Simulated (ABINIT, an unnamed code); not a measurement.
# CsH (Fm-3m): the gap against temperature, part 5 of 5

Wanted: the electron-phonon correction to the gap of CsH (Fm-3m).

ABINIT 10.8.3; DFT LDA, scalar-relativistic, plane waves, PseudoDojo norm-conserving pseudopotentials.

So far. Step 14 (Band edges against temperature): At 0 K, on the mass shell, the valence top moves by +77 meV and the conduction bottom by -44 meV; Fan and Debye-Waller terms partly cancel. Step 15 (Electron-phonon self-energy): At 0 K, on the mass shell, the valence top moves by +83 meV and the conduction bottom by -47 meV; Fan and Debye-Waller terms partly cancel.

The database entry behind the starting cell differs from later determinations by our own check (0.1 to 0.3 % short, probably kX units), so it need not match the best structure at ambient conditions.

## Step 17: A second program

A second program on the same cell, potentials, cutoff and meshes tests the implementation of the phonon response, not its convergence. Its field response is summed in its own way.

This step: DFT LDA, scalar-relativistic, plane waves, PseudoDojo norm-conserving pseudopotentials (unnamed code).

input.yaml reads:

```yaml
crystal:
  lattice:
    - [-3.0474395245, 0.0, 3.0474395245]
    - [0.0, 3.0474395245, 3.0474395245]
    - [-3.0474395245, 3.0474395245, 0.0]
  atoms:
    - { symbol: Cs, position: [0.0, 0.0, 0.0] }
    - { symbol: H, position: [0.5, 0.5, 0.5] }
kpoints:
  mp_grid: { grid: [6, 6, 6] }
hamiltonian:
  xc: lda
  pseudopotentials: { kind: nc, accuracy: standard }
scf:
  occupations: { method: fixed }
output:
  eigenvalues: true
basis:
  ecutwfc: 843.553
phonons:
  method: dfpt
  dielectric: true
  rigid_motions: translations
  qmesh: [2, 2, 2]
  temperatures: { t_max: 1000, t_step: 50 }
  qpath:
    path:
      - [[0.0, 0.0, 0.0], [0.0, 0.5, 0.5], [0.0, 0.625, 0.375]]
      - [[-0.375, 0.375, 0.0], [0.0, 0.0, 0.0], [0.0, 0.5, 0.0], [-0.25, 0.5, 0.25], [0.0, 0.5, 0.5]]
    npoints: 10
```

On the command line:

```
> dft run input.yaml --threads 2 --pin off --max-ram 4096MiB --backend cpu --events-out ev --progress --plain --runs-dir out
```

The program printed:

```text
Warning: basis.ecutwfc = 843.553 eV is below the records' recommended 1006.821291 eV, and the density's cutoff is lower with it unless basis.ecutrho_ratio is high enough to keep the records' density cutoff: compare with a run at a higher cutoff
Engine: dft, aarch64-unknown-linux-gnu
Pseudopotentials: kind: nc
Pseudopotential: Cs, nc, valence charge 9, recommended cutoff 653.07327 eV (normal), Cs.nc.paw (PseudoDojo's, or run here from an input of PseudoDojo's; its table is named by hamiltonian.pseudopotentials.accuracy)
Pseudopotential: H, nc, valence charge 1, recommended cutoff 1006.821291 eV (normal), H.nc.paw (PseudoDojo's, or run here from an input of PseudoDojo's; its table is named by hamiltonian.pseudopotentials.accuracy)
Functional definition: SPW92
  exchange = slater_x
  correlation = pw_c
Crystal: 2 atoms, lattice volume = 56.602 Å³
Basis set: ecut = 843.553 eV, 3143 PW (Γ), exchange–correlation on 90×90×90 points (8 copies of the dense FFT grid, shifted against one another)
Bands: 9, of which v1, the nominal top of the filled ones, is band 5 counted from 1 (4 counted from 0)
Symmetry: 48 space group operations
k-points: 30 of 216 (irreducible under 8 space group operations, time reversal used)
Non-local potential: Cs, projectors of the file, l = 0: 2, l = 1: 2, l = 2: 2, l = 3: 2
Non-local potential: H, projectors of the file, l = 0: 2, l = 1: 1
Initial density: superposition of atomic densities (chi_scale 0.1, normalization cell, long waves kept (reshape's long-wave potential 0.00 eV rms))
Initial wavefunctions: pseudopotential atomic-orbital guess
Functional: x = slater, c = lda
SCF iter   1: F=—  HF=-654.417367 eV  |F-HF|=—  |Δ(HF+E_count)|=         —  Δρ=4.03e-2  dr2=1.52e0  ethr=3.10e-3  ⟨swp⟩=5.3  Hψ=1840  notcnv=0  defer=48
preconditioner: auto → none  [insulator: Δε(μ)=3.202 eV  Ē_g=11.372 eV  n_scr=8 (ndim 8)  ℏωp=14.0 eV  f_vac=0.000  ε∞_Penn≈2.5]
SCF iter   2: F=—  HF=-653.843400 eV  |F-HF|=—  |Δ(HF+E_count)|=   5.74e-1  Δρ=6.03e-3  dr2=3.82e-2  ethr=3.10e-3  ⟨swp⟩=3.0  Hψ=677  notcnv=0  defer=54
SCF iter   3: F=—  HF=-653.840354 eV  |F-HF|=—  |Δ(HF+E_count)|=   3.05e-3  Δρ=2.95e-3  dr2=3.99e-3  ethr=3.82e-4  ⟨swp⟩=2.2  Hψ=610  notcnv=0  defer=56
SCF iter   4: F=—  HF=-653.841647 eV  |F-HF|=—  |Δ(HF+E_count)|=   1.29e-3  Δρ=4.34e-4  dr2=1.17e-4  ethr=3.99e-5  ⟨swp⟩=2.2  Hψ=341  notcnv=0  defer=56
SCF iter   5: F=—  HF=-653.841676 eV  |F-HF|=—  |Δ(HF+E_count)|=   2.93e-5  Δρ=7.74e-5  dr2=1.70e-6  ethr=1.17e-6  ⟨swp⟩=2.6  Hψ=498  notcnv=0  defer=56
SCF iter   6: F=—  HF=-653.841680 eV  |F-HF|=—  |Δ(HF+E_count)|=   3.28e-6  Δρ=2.22e-5  dr2=2.04e-7  ethr=1.70e-8  ⟨swp⟩=2.1  Hψ=419  notcnv=0  defer=55
SCF iter   7: F=—  HF=-653.841695 eV  |F-HF|=—  |Δ(HF+E_count)|=   1.57e-5  Δρ=4.05e-6  dr2=6.92e-9  ethr=2.04e-9  ⟨swp⟩=2.4  Hψ=413  notcnv=0  defer=54
SCF iter   8: F=—  HF=-653.841695 eV  |F-HF|=—  |Δ(HF+E_count)|=   1.93e-9  Δρ=4.89e-7  dr2=1.06e-10  ethr=6.92e-11  ⟨swp⟩=2.5  Hψ=438  notcnv=0  defer=54
SCF iter   9: F=-653.841695 eV  HF=-653.841695 eV  |F-HF|=1.14e-13  |Δ(HF+E_count)|=  2.14e-11  Δρ=2.31e-8  dr2=3.02e-13  ethr=1.00e-12  ⟨swp⟩=13.7  Hψ=2838  notcnv=0
SCF 1 converged in 9 iterations: F = -653.841695 eV  dr2 = 3.02e-13
NSCF: frozen V_eff on 3 k-points
DFPT response loops at Γ: preconditioner auto → none (the input reference at scf.mixing.eps_inf says where Resta's filter doesn't serve); β = 0.50; Broyden in place of MSR1
── the response to a field inside a basis, on 6×6×6 k-points: an SCF that follows is theirs, and a resumed run solves both again ──
Bands: 6, of which v1, the nominal top of the filled ones, is band 5 counted from 1 (4 counted from 0)
k-points: 28 of 216 (irreducible under 12 space group operations)
Initial density: handed on by an earlier stage of this run
Initial wavefunctions: pseudopotential atomic-orbital guess (no wavefunctions were taken with the density)
Eigensolver: Dense (28 Hₖ)
SCF iter   1: F=—  HF=-653.841481 eV  |F-HF|=—  |Δ(HF+E_count)|=         —  Δρ=1.40e-4  dr2=1.29e-6  ethr=1.00e-1
preconditioner: auto → none  [insulator: Δε(μ)=2.072 eV  Ē_g=9.504 eV  n_scr=8 (ndim 8)  ℏωp=14.0 eV  f_vac=0.003  ε∞_Penn≈3.2]
SCF iter   2: F=—  HF=-653.841482 eV  |F-HF|=—  |Δ(HF+E_count)|=   1.17e-6  Δρ=7.10e-5  dr2=3.28e-7  ethr=1.29e-8
SCF iter   3: F=-653.841482 eV  HF=-653.841482 eV  |F-HF|=7.58e-10  |Δ(HF+E_count)|=   4.06e-7  Δρ=1.21e-6  dr2=1.05e-9  ethr=3.28e-9
SCF 1 converged in 3 iterations: F = -653.841482 eV  dr2 = 1.05e-9
DFPT response loops at Γ: mixed as the last ones told, above
NSCF: frozen V_eff on 16 k-points
NSCF: frozen V_eff on 136 k-points
DFPT response loops at q = (0, 0, -0.5) (fractional): preconditioner auto → Resta (q_TF=auto, 2.044 Å⁻¹)  ε∞=5.9 (no band partly filled); β = 1.00, the filter's whole step (`scf.mixing.beta` (0.50) is not read by the response loops at its default; to damp them type it under 1.00, their step now; it binds the ground state too); Broyden in place of MSR1
NSCF: frozen V_eff on 92 k-points
DFPT response loops at q = (0, -0.5, -0.5) (fractional): mixed as the last ones told, above
SCF converged after 9 iterations
Free energy (F): -653.841695 eV
Harris-Foulkes:  -653.841695 eV  (|F-HF|=1.14e-13)
Internal energy: -653.841695 eV  (E = F + TS)
E sigma→0 (E₀):  -653.841695 eV
Fermi energy:    4.292312 eV
--- Per-component energies (eV) ---
  E_band       = -51.929715
  E_kinetic    = 154.962550
  E_local      = -312.516104  (includes V_loc(G=0)·N_el)
  E_nonlocal   = 89.949235
  E_hartree    = 77.336686
  E_xc         = -196.286391
  E_vxc        = -138.998774  (∫ρ·V_xc dr)
  E_ewald      = -467.287670
  E_smearing   = -0.000000  (= −TS)
  E_closure    = 0.000000  (closes the sum)
  Σ components = -653.841695   (vs F -653.841695, Δ=0.00e0)
--- Band table (eV; the first three rows and the last of 30) ---
  k-point 0: bands = ["-17.3342", "-3.5411", "-3.5411", "-3.5411", "2.1246", "9.2650", "9.2650", "9.2650", "10.4330"]
  k-point 1: bands = ["-17.3012", "-3.9113", "-3.5764", "-3.5764", "2.6553", "8.3404", "9.4315", "9.4315", "10.0163"]
  k-point 2: bands = ["-17.2336", "-4.5308", "-3.6450", "-3.6450", "3.6742", "6.8369", "9.0496", "9.0496", "10.5142"]
  k-point 29: bands = ["-17.1565", "-4.6086", "-3.9465", "-3.9465", "2.6599", "6.8559", "10.1168", "12.5885", "12.5885"]
--- Phonons (Γ-DFPT): 2 representative perturbations + reference, on 30 of 216 k-points (Σ response iterations 6) ---
  k mesh reduced under 8 symmetry operations, with k and −k counted as one. Each operation leaves every solved perturbation unchanged. A smaller set is not considered because the run solves the response to a homogeneous field
  ASR residual: 2.259e-5 → 0.000e0 eV/Å²; symmetrization residual: 1.357e-7 eV/Å²
  ASR residual per site (eV/Å²): 2.26e-5 4.40e-6
  Γ frequencies (cm⁻¹): 0.00 0.00 0.00 452.17 452.17 452.17
  ε∞ (high-frequency dielectric tensor):
        3.593608     0.000000    -0.000000
        0.000000     3.593608    -0.000000
       -0.000000    -0.000000     3.593608
  ε⁰ (static dielectric tensor: ions relaxed, cell fixed):
        9.201120     0.000000     0.000000
        0.000000     9.201120     0.000000
        0.000000     0.000000     9.201120
  ε⁰ − ε∞ (ionic part):
        5.607511     0.000000     0.000000
        0.000000     5.607511     0.000000
        0.000000     0.000000     5.607511
  softest optical mode at Γ: 452.17 cm⁻¹; the repairs (sum rule, projections) moved no ω² at Γ by more than (1.19 cm⁻¹)²
  Born effective charges Z* (e; rows j = field, columns β = displacement):
    site 0:
         1.14865    0.00000    0.00000
         0.00000    1.14865    0.00000
         0.00000   -0.00000    1.14865
    site 1:
        -1.14865   -0.00000   -0.00000
        -0.00000   -1.14865   -0.00000
        -0.00000    0.00000   -1.14865
  Z* charge neutrality: 3.352e-4 e pre-enforcement
  solved inside a basis spanned on kpoints, on 6×6×6 k-points, its susceptibility summed on 10×10×10: ε∞ is read to err by 8.0e-3, Z* by 9.7e-3 e (field_mesh: kpoints solves on kpoints); Z* is corrected for what the basis lacks
  optical modes at Γ without the LO–TO term, one row a degenerate level:
      ω (cm⁻¹)  modes    IR ((D/Å)²/amu)
        452.17      3            91.2807
  optical modes at Γ + LO–TO along q̂ = [1.0000, 0.0000, 0.0000]:
      ω (cm⁻¹)  modes    IR ((D/Å)²/amu)
        452.17      2            60.8538
        723.54      1            30.4269
  optical modes at Γ + LO–TO along q̂ = [0.0000, 1.0000, 0.0000]:
      ω (cm⁻¹)  modes    IR ((D/Å)²/amu)
        452.17      2            60.8538
        723.54      1            30.4269
  optical modes at Γ + LO–TO along q̂ = [0.0000, 0.0000, 1.0000]:
      ω (cm⁻¹)  modes    IR ((D/Å)²/amu)
        452.17      2            60.8538
        723.54      1            30.4269
--- Phonons (arbitrary-q DFPT): 3 irreducible q on the 2×2×2 mesh ---
  q = [0.0000, 0.0000, 0.0000] (star 1, of the zone-centre solve; hermiticity 3.61e-7, symmetrization 4.72e-15): 0.00 0.00 0.00 452.17 452.17 452.17
  q = [0.0000, 0.0000, -0.5000] (star 4, 2 solved perturbations on 68 of 216 k-point pairs; hermiticity 6.76e-13, symmetrization 4.17e-13): 41.80 41.80 64.08 567.21 567.21 739.63
  q = [0.0000, -0.5000, -0.5000] (star 3, 4 solved perturbations in 152 linear systems a pass and spin channel, the states on 46 of 216 k-point pairs; hermiticity 2.06e-7, symmetrization 2.46e-13): 27.43 27.43 57.27 471.66 471.66 518.96
  sum rule: each row above includes the acoustic sum rule's correction from the zone centre's row sums; it moved no ω² by more than (1.09 cm⁻¹)²
  mesh force constants: q→R imaginary residual 3.84e-17; ASR residual 2.259e-5 → 0.000e0 eV/Å²; symmetrization residual 6.661e-16 eV/Å²
  interpolated dispersion: 63 rows × 6 modes
  density of states and harmonic sums: on the 18×18×18 q-mesh, interpolated from the force constants of a 2×2×2 supercell (with the dipole–dipole term)
  largest difference from the sums on the solved wave vectors: F 8.29e-2 eV, S 1.16e-4 and C_V 3.17e-5 eV/K
  zero-point energy: 0.113507 eV/cell   skipped modes (ω ≤ 0): 3   left out of the sums: 8.57e-5 of the cell's modes: C_V's classical limit lies that fraction below 3 k_B per atom; for a crystal, a wire or a layer, F and S can be off by more, and a phonons.interpolated_qmesh denser along its periods is the remedy for the sampling
```

Wall time 32 s (2 threads of Arm Neoverse V2, shared host); peak memory 0.55 GiB.

Read from the output:

```yaml
sum_rule_residual_before_enforcement: 2.26e-5 eV/Å²
miss_of_the_charge_sum_rule: 3.35e-4 e
estimated_error_of_the_dielectric_tensor: 0.008011
estimated_error_of_the_born_charges: 0.009709 e
mean_frequency: 305.2 cm⁻¹
debye_temperature_second_moment: 753 K
logarithmic_mean_frequency: 153.5 cm⁻¹
mean_high_frequency_dielectric_constant: 3.594
largest_born_charge_in_size_third_of_the_trace: 1.149 e
mean_static_dielectric_constant: 9.201
highest_mode_moved_by_the_lo_to_term: 723.5 cm⁻¹
zero_point_energy_per_atom: 56.75 meV
vibrational_entropy_at_300_k: 35.88 J/(mol atoms K)
```

Transverse modes. Lines of the infrared spectrum (strongest = 100):

| position (cm⁻¹) | label | IR intensity ((D/Å)²/amu), degenerate modes summed, relative |
| --- | --- | --- |
| 452 | T1u | 100 |

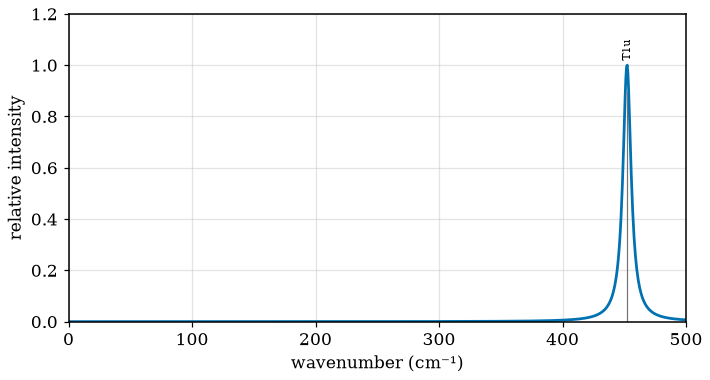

The infrared spectrum, broadened with Lorentzians of width 8 cm⁻¹; bars mark the lines.

## Step 18: Side by side: ABINIT PseudoDojo and the unnamed code, PseudoDojo

Worked out from the results:

- root-mean-square difference: 0.01 cm⁻¹
- largest difference: 0.02 cm⁻¹
- root-mean-square difference on the path: 0 cm⁻¹
- largest difference on the path: 0.1 cm⁻¹

The two runs side by side. Further quantities:

| quantity | ABINIT PseudoDojo | unnamed code, PseudoDojo |
| --- | --- | --- |
| mean ε∞ | 3.644 | 3.594 |
| largest Born charge in size (e; the first before, the second after the charge sum rule) | 1.159 | 1.149 |

The interpolated bands of the two lie on top of each other.

At the solved wavevectors the largest difference (acoustic modes at Γ apart) is 0.003 % of the highest mode.

## Step 19: What came out

- space group after relaxation: Fm-3m
- volume per atom: 28.3 Å³
- highest optical zone-centre mode (no LO-TO term): 452.2 cm⁻¹
- highest mode moved by the LO-TO term: 723.6 cm⁻¹
- mean high-frequency dielectric constant: 3.64
- largest Born charge in size (third of the trace): 1.16 e
- mean static dielectric constant: 9.33
- q mesh: 2×2×2
- lowest mode on the q mesh (acoustic ones at the zone centre apart): 27.4 cm⁻¹
- zero-point energy per atom: 56.8 meV
- heat capacity at 300 K: 19.4 J/(mol atoms K)
- vibrational entropy at 300 K: 35.8 J/(mol atoms K)
- Kohn-Sham gap on the mesh: 1.75 eV
- zero-point shift of the gap: -130 meV
- shift of the gap at 300 K: -60 meV
- imaginary modes on the q mesh: none
- largest difference from the unnamed code, PseudoDojo: 0.02 cm⁻¹

Electron-phonon coupling alone, on the mass shell and without the expansion of the lattice, changes the 1.75 eV Kohn-Sham gap of CsH (Fm-3m) by -130 meV at 0 K and by -60 meV at 300 K, in the last sum; the other sums gave +51, -71 and -121 meV at 0 K, so the value is not converged. At the LDA level the optical modes of CsH (Fm-3m) at the zone centre (no LO-TO term) lie at 452 cm⁻¹. Along the directions run, the highest mode that the macroscopic field moves lies at 724 cm⁻¹. Lattice motion raises the mean dielectric constant from 3.644 to 9.330. The Lyddane-Sachs-Teller relation holds: (ωLO/ωTO)² is 2.56 and ε₀/ε∞ is 2.56. ABINIT PseudoDojo and the unnamed code, PseudoDojo agree to 0.02 cm⁻¹ (0.003 % of the highest mode compared) on all solved modes but the acoustic ones at Γ, without the LO-TO term. These are harmonic frequencies at zero temperature: anharmonic shifts and linewidths and thermal expansion are left out. Spin-orbit coupling is left out, which can matter for the heavy elements here. The unnamed code warns that the cutoff lies 16 % under the one recommended for these files; agreement at one cutoff is not convergence. The relaxed cell is 13 % smaller in volume than the measured one, and all results belong to that cell. The q mesh stands for a supercell only 8.6 Å across, so branches between the solved wavevectors are rough.

[Host names and launcher messages were left out of these logs when they were recorded.]

[Logs are printed without paths, hosts, clocks, repeated set-up lines and the standing remarks that a program may print on its own settings, such as how far it seeks lower states.]

[Hosts, paths, dates, database ids (printed as entryN), source tags and the programs' standing remarks are cut or masked in the printed files.]
